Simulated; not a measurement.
**C₃H₅O₂ radical: a spread of methods and bases**

Aim: run C₃H₅O₂ radical under a spread of inputs, and see what each costs and gives.

Computed with an electronic-structure code, Gaussian basis. Level: the settings change from run to run.

### 1 The relaxed structure

The structure was relaxed beforehand with PBE0-D4 in a triple-zeta def2 set.

SMILES `[CH2]OC(C)=O`, 10 atoms, charge 0, spin multiplicity 2.

Atoms are counted from 1 here; the program's logs count them from 0.

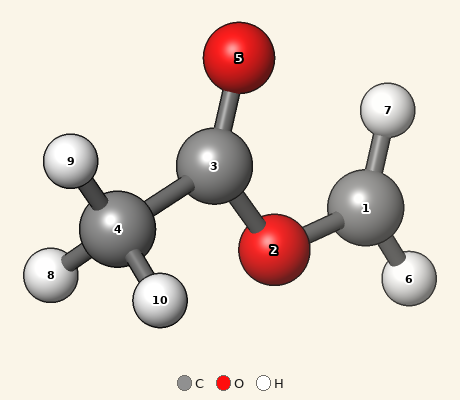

The geometry (carbon grey, oxygen red, hydrogen white); atoms are numbered from 1 in the order of the file.

### 2 B97M-V/def2-TZVPD

Options: atoms shaken by 0.08 Å, high accuracy.

The input, in.yaml:

```yaml
crystal:
  periodic: [false, false, false]
  atoms:
    - {symbol: C, position_ang: [-0.304791, 1.798665, -0.685954]}
    - {symbol: O, position_ang: [-0.483589, 0.754421, 0.019804]}
    - {symbol: C, position_ang: [0.153695, -0.178389, -0.019041]}
    - {symbol: C, position_ang: [0.013535, -1.401470, 0.670622]}
    - {symbol: O, position_ang: [1.348032, -0.291276, -0.910221]}
    - {symbol: H, position_ang: [-1.172142, 2.720274, -0.520693]}
    - {symbol: H, position_ang: [0.464474, 1.937008, -1.304567]}
    - {symbol: H, position_ang: [0.166236, -1.147033, 1.665600]}
    - {symbol: H, position_ang: [0.630396, -2.360470, 0.479910]}
    - {symbol: H, position_ang: [-1.068458, -1.732934, 0.396164]}
basis:
  gaussian: {orbitals: def2-TZVPD}
magnetization: {spin_polarized: true, initial_magnetization: 1}
hamiltonian: {xc: {name: B97M-V}}
accuracy: high
output: {forces: true}
```

Run with:

```sh
dft run in.yaml --threads 4 --pin off --events-out ev --progress --plain --max-ram 10444MiB
```

Standard output, shortened:

```text
Functional definition: B97M-V
  name "B97M-V"
  cite "Mardirossian & Head-Gordon, J. Chem. Phys. 142, 074111 (2015) doi:10.1063/1.4907719"
  cite "Becke, J. Chem. Phys. 107, 8554 (1997) doi:10.1063/1.475007"
  cite "Vydrov & Van Voorhis, J. Chem. Phys. 133, 244103 (2010) doi:10.1063/1.3521275"
  # Of w^i u^j: cxij and so on, Table III.
[...]
  gx(w, u) = cx00 + cx01*u + cx02*u^2 + (cx10 + cx11*u)*w
  gss(w, u) = css00 + css02*u^2 + css10*w + (css32*w^3 + css42*w^4)*u^2
  gos(w, u) = cos00 + cos01*u + cos03*u^3 + cos10*w + cos32*w^3*u^2
[...]
      + integral(e_c_pw_mod_opposite_spin*gos(b97_w_opposite, b97_u_opposite)) + vv10(b, c)
3927 factors; integrals over basis functions are off by at most 3.6e-9 eV
[...]
mean field -7282.12046004 eV, -267.6129909081 hartree, gradient 4.9e-8 eV, S^2 0.758381; 1 other end points of the search recorded, 0 dependent functions left out
[...]
reference -7282.12046753 eV, -267.6129911830 hartree; 20, 19 occupied and 216, 217 virtual orbitals, 3927 factors
Total energy: -7282.12046753 eV, -267.6129911830 hartree
Atom 0 at    -0.304791     1.798665    -0.685954 Å, force    -5.337690     6.929974     0.290526 eV/Å
Atom 1 at    -0.483589     0.754421     0.019804 Å, force    -8.873004     8.150911     2.966301 eV/Å
Atom 2 at     0.153695    -0.178389    -0.019041 Å, force    17.098358   -12.568539    -7.627735 eV/Å
Atom 3 at     0.013535    -1.401470     0.670622 Å, force    -2.834792    -3.530598    -0.589355 eV/Å
Atom 4 at     1.348032    -0.291276    -0.910221 Å, force    -5.945129     1.584487     4.005840 eV/Å
Atom 5 at    -1.172142     2.720274    -0.520693 Å, force     2.807378    -3.225631    -0.385649 eV/Å
Atom 6 at     0.464474     1.937008    -1.304567 Å, force     2.852265    -0.003075    -2.046343 eV/Å
Atom 7 at     0.166236    -1.147033     1.665600 Å, force    -0.553545    -0.173059     2.400346 eV/Å
Atom 8 at     0.630396    -2.360470     0.479910 Å, force    -0.539145     2.536238    -0.418922 eV/Å
Atom 9 at    -1.068458    -1.732934     0.396164 Å, force     1.325303     0.299294     1.404989 eV/Å
Dipole moment:    -0.673445     0.229849     0.423499 e Å
```

It took 43 s on 4 threads of AMD EPYC 7B13, shared host; peak memory 2.2 GiB.

Largest force 22.550 eV/Å, dipole 3.98 D, ⟨S²⟩ 0.758.

### 3 CAM-B3LYP/def2-SVP

The input, in.yaml:

```yaml
crystal:
  periodic: [false, false, false]
  atoms:
    - {symbol: C, position_ang: [-0.267000, 1.882061, -0.647026]}
    - {symbol: O, position_ang: [-0.472125, 0.747056, 0.063789]}
    - {symbol: C, position_ang: [0.359673, -0.308516, -0.162123]}
    - {symbol: C, position_ang: [-0.017821, -1.462799, 0.706687]}
    - {symbol: O, position_ang: [1.255166, -0.273302, -0.955198]}
    - {symbol: H, position_ang: [-0.956872, 2.676603, -0.419924]}
    - {symbol: H, position_ang: [0.540285, 1.913769, -1.360387]}
    - {symbol: H, position_ang: [0.036663, -1.171454, 1.757479]}
    - {symbol: H, position_ang: [0.654026, -2.295311, 0.515081]}
    - {symbol: H, position_ang: [-1.048993, -1.759307, 0.504721]}
basis:
  gaussian: {orbitals: def2-SVP}
magnetization: {spin_polarized: true, initial_magnetization: 1}
hamiltonian: {xc: {name: CAM-B3LYP}}
output: {forces: true}
```

Same command.

Standard output, shortened:

```text
Functional definition: CAM-B3LYP
  name "CAM-B3LYP"
  cite "Yanai, Tew & Handy, Chem. Phys. Lett. 393, 51 (2004) doi:10.1016/j.cplett.2004.06.011"
  cite "Iikura, Tsuneda, Yanai & Hirao, J. Chem. Phys. 115, 3540 (2001) doi:10.1063/1.1383587"
  cite "Becke, Phys. Rev. A 38, 3098 (1988) doi:10.1103/PhysRevA.38.3098"
  cite "Lee, Yang & Parr, Phys. Rev. B 37, 785 (1988) doi:10.1103/PhysRevB.37.785"
  cite "Vosko, Wilk & Nusair, Can. J. Phys. 58, 1200 (1980) doi:10.1139/p80-159"
[...]
  # Exact exchange under (alpha + beta erf(omega r))/r, Becke's under what is left of 1/r.
[...]
954 factors; integrals over basis functions are off by at most 1.5e-3 eV
250 factors; integrals over basis functions are off by at most 9.2e-6 eV
[...]
mean field -7276.50677007 eV, -267.4066916065 hartree, gradient 8.1e-5 eV, S^2 0.753902; 0 other end points of the search recorded, 0 dependent functions left out
[...]
Atom 0 at    -0.267000     1.882061    -0.647026 Å, force    -0.121221    -0.089895     0.146201 eV/Å
Atom 1 at    -0.472125     0.747056     0.063789 Å, force     0.138070    -0.089364    -0.077386 eV/Å
Atom 2 at     0.359673    -0.308516    -0.162123 Å, force    -0.040392     0.048942     0.010713 eV/Å
Atom 3 at    -0.017821    -1.462799     0.706687 Å, force     0.040628     0.043110    -0.054986 eV/Å
Atom 4 at     1.255166    -0.273302    -0.955198 Å, force    -0.000937     0.031392    -0.013435 eV/Å
Atom 5 at    -0.956872     2.676603    -0.419924 Å, force    -0.231189     0.286120     0.066752 eV/Å
Atom 6 at     0.540285     1.913769    -1.360387 Å, force     0.278223    -0.014562    -0.233888 eV/Å
Atom 7 at     0.036663    -1.171454     1.757479 Å, force     0.007705     0.078258     0.254487 eV/Å
Atom 8 at     0.654026    -2.295311     0.515081 Å, force     0.183273    -0.230568    -0.050612 eV/Å
Atom 9 at    -1.048993    -1.759307     0.504721 Å, force    -0.254160    -0.063433    -0.047845 eV/Å
Dipole moment:    -0.277852    -0.036807     0.258749 e Å
```

It took 1.6 s on 4 threads of AMD EPYC 7B13, shared host; peak memory 0.48 GiB.

Largest force 0.374 eV/Å, dipole 1.83 D, ⟨S²⟩ 0.754.

### 4 HSE06/aug-pcseg-2

Options: D3(BJ) dispersion, relativity set to scalar.

Changes to in.yaml since step 3:

```diff
@@ -14,5 +14,5 @@
 basis:
-  gaussian: {orbitals: def2-SVP}
+  gaussian: {orbitals: aug-pcseg-2}
 magnetization: {spin_polarized: true, initial_magnetization: 1}
-hamiltonian: {xc: {name: CAM-B3LYP}}
+hamiltonian: {xc: {name: HSE06}, dispersion: d3bj, pseudopotentials: {relativity: scalar}}
 output: {forces: true}
```

Same command.

Standard output:

```text
Functional definition: HSE06
  name "HSE06"
  cite "Heyd, Scuseria & Ernzerhof, J. Chem. Phys. 118, 8207 (2003) doi:10.1063/1.1564060"
  cite "Krukau, Vydrov, Izmaylov & Scuseria, J. Chem. Phys. 125, 224106 (2006) doi:10.1063/1.2404663"
  cite "Heyd & Scuseria, J. Chem. Phys. 120, 7274 (2004) doi:10.1063/1.1668634"
  cite "Ernzerhof & Perdew, J. Chem. Phys. 109, 3313 (1998) doi:10.1063/1.476928"
  cite "Perdew, Burke & Ernzerhof, Phys. Rev. Lett. 77, 3865 (1996) doi:10.1103/PhysRevLett.77.3865"
  parent pbe
  parameter a = 0.25
  parameter omega = 0.11/bohr
  # The whole range is PBE's own exchange, as in plane waves. The composition of these papers is wPBEh.
  exchange = pbe_x - a*pbe_x_sr(omega) + a*exact_x_sr(omega)
  correlation = pbe_c
1305 factors; their error is unknown
175 factors; integrals over basis functions are off by at most 1.7e-6 eV
mean field evaluation 1: about -7275.4241 eV, gradient 4.5e1 eV
mean field evaluation 2: about -7271.5260 eV, gradient 5.4e1 eV
mean field evaluation 4: about -7283.3525 eV, gradient 3.1e0 eV
mean field evaluation 8: about -7283.3971 eV, gradient 3.3e-1 eV
mean field evaluation 16: about -7283.3903 eV, gradient 1.2e-3 eV
mean field -7283.39033088 eV, -267.6596578006 hartree, gradient 4.3e-5 eV, S^2 0.754868; 0 other end points of the search recorded, 0 dependent functions left out
the calculation of the forces begins
reference -7283.39040567 eV, -267.6596605492 hartree; 20, 19 occupied and 325, 326 virtual orbitals, 1305 factors
Total energy: -7283.48982333 eV, -267.6633140805 hartree
Relativity: scalar
Atom 0 at    -0.267000     1.882061    -0.647026 Å, force    -0.006998     0.020262    -0.003080 eV/Å
Atom 1 at    -0.472125     0.747056     0.063789 Å, force    -0.005139     0.049515    -0.018459 eV/Å
Atom 2 at     0.359673    -0.308516    -0.162123 Å, force    -0.001264    -0.034776     0.016049 eV/Å
Atom 3 at    -0.017821    -1.462799     0.706687 Å, force    -0.004082    -0.020539     0.013627 eV/Å
Atom 4 at     1.255166    -0.273302    -0.955198 Å, force     0.015431     0.003460    -0.014523 eV/Å
Atom 5 at    -0.956872     2.676603    -0.419924 Å, force     0.024100    -0.031941    -0.006065 eV/Å
Atom 6 at     0.540285     1.913769    -1.360387 Å, force    -0.026458    -0.006471     0.025837 eV/Å
Atom 7 at     0.036663    -1.171454     1.757479 Å, force    -0.003672    -0.012567    -0.029886 eV/Å
Atom 8 at     0.654026    -2.295311     0.515081 Å, force    -0.022556     0.026916     0.006957 eV/Å
Atom 9 at    -1.048993    -1.759307     0.504721 Å, force     0.030638     0.006141     0.009544 eV/Å
Dipole moment:    -0.306216    -0.042779     0.286168 e Å
```

It took 10 s on 4 threads of AMD EPYC 7B13, shared host; peak memory 1.4 GiB.

Largest force 0.053 eV/Å, dipole 2.02 D, ⟨S²⟩ 0.755.

### 5 CCSD/def2-mTZVP

This run has charge +1, multiplicity 1.

Changes to in.yaml since step 4:

```diff
@@ -14,5 +14,5 @@
 basis:
-  gaussian: {orbitals: aug-pcseg-2}
-magnetization: {spin_polarized: true, initial_magnetization: 1}
-hamiltonian: {xc: {name: HSE06}, dispersion: d3bj, pseudopotentials: {relativity: scalar}}
-output: {forces: true}
+  gaussian: {orbitals: def2-mTZVP}
+total_charge: 1
+hamiltonian: {xc: {name: HF}}
+correlation: {method: ccsd}
```

Same command.

Standard output, shortened:

```text
Functional definition: HF
  name "HF"
  cite "Fock, Z. Phys. 61, 126 (1930) doi:10.1007/BF01340294"
  parent pbe
[...]
1128 factors; integrals over basis functions are off by at most 1.1e-3 eV
[...]
mean field -7238.35946339 eV, -266.0048039432 hartree, gradient 7.7e-6 eV, S^2 0.000000; 0 other end points of the search recorded, 0 dependent functions left out
5 core orbitals not correlated: weight in the atoms' cores, before any rotation towards them, 1.000 or more for the frozen orbitals, at most 0.000 for the correlated occupied ones
reference -7238.35946339 eV, -266.0048039432 hartree; 14, 14 occupied and 101, 101 virtual orbitals, 1128 factors
second order -20.82103014 eV of doubles, -0.00000000 eV of singles
cycle   1  -20.67262216 eV  change    1.5e-1 eV  update   1.4e-1
[...]
cycle  12  -21.60547703 eV  change   -2.7e-5 eV  update   1.5e-5
Total energy: -7259.96494041 eV, -266.7987905792 hartree
```

Run time: 3.8 s. Hardware: 4 threads of AMD EPYC 7B13, shared host; peak memory 0.71 GiB.

T1 0.025.

(Part 1 of 2 ends here.)
